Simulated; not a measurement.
# Zr₂BS₄: single-point calculation (part 1 of 3)

Zr₂BS₄ (slab, 7 atoms in the cell), computed with DFT PBE+D3(BJ), scalar-relativistic, plane waves, PAW, spin-polarised.

The structure derives from an entry of the Crystallography Open Database. It belongs to a series of runs on one base structure; here: B lifted by +0.30 A from its best place. Figures and captions count atoms from 1; the log counts them from 0 in places.

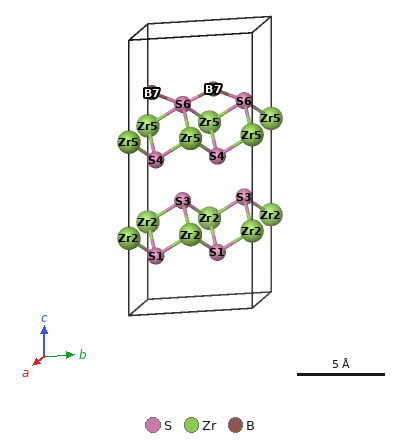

**Figure 1.** The structure (ball-and-stick view of the 1 × 2 repeat of the cell, with the vacuum cut short, seen slightly off an axis; atoms are numbered from 1 in the order of the input). An atom can appear more than once, as a periodic image.

**Input file**
```yaml
crystal:
  lattice:
    - [3.6350196807, 0.0, 0.0]
    - [-1.8175098403, 3.1480193867, 0.0]
    - [0.0, 0.0, 27.6441541884]
  atoms:
    - { symbol: S, position: [0.6666666667, 0.3333333334, 0.3074791126] }
    - { symbol: Zr, position: [0.0, 0.0, 0.3603186527] }
    - { symbol: S, position: [0.3333333333, 0.6666666667, 0.4131581927] }
    - { symbol: S, position: [0.6666666667, 0.3333333334, 0.515795656] }
    - { symbol: Zr, position: [0.0, 0.0, 0.5686857893] }
    - { symbol: S, position: [0.3333333333, 0.6666666667, 0.6217501177] }
    - { symbol: B, position: [0.3333333333, 1.1666666667, 0.651192531], spin: 1.0 }
basis:
  ecutwfc: 420
kpoints:
  mp_grid: { grid: [9, 9, 1] }
hamiltonian:
  xc: pbe
  dispersion: d3bj
scf:
  occupations: { method: gaussian, width: 0.05 }
output:
  forces: true
  stress: true
  eigenvalues: true
  populations: true
  write_density: true
  write_potential: true
  elf: true
  volumetric_format: npy
magnetization:
  spin_polarized: true
efield:
  axis: 3
  dipole_correction: true
  ramp_width: 0.04
```

Run as:
```bash
dft run input.yaml --threads 2 --pin off --max-ram 5120MiB --backend cpu --events-out ev --progress --plain --runs-dir out
```

**What the program printed**
```
Engine: dft, x86_64-unknown-linux-gnu
Pseudopotentials: kind: paw
Pseudopotential: S, paw, valence charge 6, recommended cutoff 420 eV (normal), S.paw
Pseudopotential: Zr, paw, valence charge 12, recommended cutoff 420 eV (normal), Zr.paw
Pseudopotential: B, paw, valence charge 3, recommended cutoff 420 eV (normal), B.paw
Functional definition: PBE
  parameter kappa = 0.804
  parameter beta = 0.06672455060314922
  exchange = pbe_x(kappa = kappa, mu = beta*pi^2/3)
  correlation = pbe_c(beta = beta)
Crystal: 7 atoms, lattice volume = 316.335 Å³
Basis set: ecut = 420 eV, 6069 PW (Γ), exchange–correlation on 50×50×384 points (8 copies of the dense FFT grid, shifted against one another)
Bands: 33, of which v1, the nominal top of the filled ones, is band 26 counted from 1 (25 counted from 0)
Symmetry: 2 space group operations
k-points: 25 of 81 (time reversal used)
Non-local potential: S, projectors of the file, l = 0: 2, l = 1: 2, l = 2: 2
Non-local potential: Zr, projectors of the file, l = 0: 3, l = 1: 2, l = 2: 2, l = 3: 2
Non-local potential: B, projectors of the file, l = 0: 2, l = 1: 2, l = 2: 1
PAW form: soft (Blöchl's): semilocal exchange-correlation on the pseudo side does not see the compensation charge
PAW one-centre angular grid: S, 110 points (default); XC on 64 Gauss nodes
PAW one-centre angular grid: Zr, 590 points (default); XC on 64 Gauss nodes
PAW one-centre angular grid: B, 110 points (default); XC on 64 Gauss nodes
Starting moments: Σ|m| = 1 μB on 1 of 7 sites
Initial wavefunctions: pseudopotential atomic-orbital guess
Functional: x = pbe(κ = 0.804, μ = 0.2195149727645171), c = pbe(β = 0.06672455060314922)
```

The PBE+D3(BJ) single point behind this (7 atoms in its input) took 2.8 min of wall time on 2 threads of Intel Xeon Platinum 8375C (Ice Lake), with a peak memory of 1.3 GiB. The host was shared with other jobs. The program was a development build.
